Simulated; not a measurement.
# Which axis? Three views of Bi

Tellurobismuthite (Bi) in the trigonal space group R3̄m; a = 4.493 Å and c = 11.503 Å. Cell and atoms were relaxed with LDA.

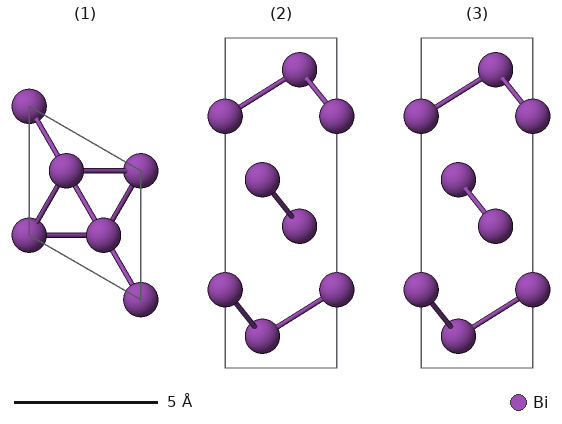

**Which panel looks down c?** Panel (1). Down c the outline of a hexagonal cell is a rhombus with angles of 60° and 120°, 4.49 Å on a side. The other two show rectangles of 3.89 by 11.50 Å, since a and b make an angle of 120° and so one of them is seen foreshortened.

Atoms that lie behind one another merge in such a view: the 12 balls drawn show at 8 places down a, 8 places down b and 6 places down c.

Measured cost: 15 s on 8 threads of Intel Xeon at 2.70GHz, shared host (cell relaxation, LDA, Bi, 2 atoms, k-mesh 12×12×12, cutoff 420 eV).
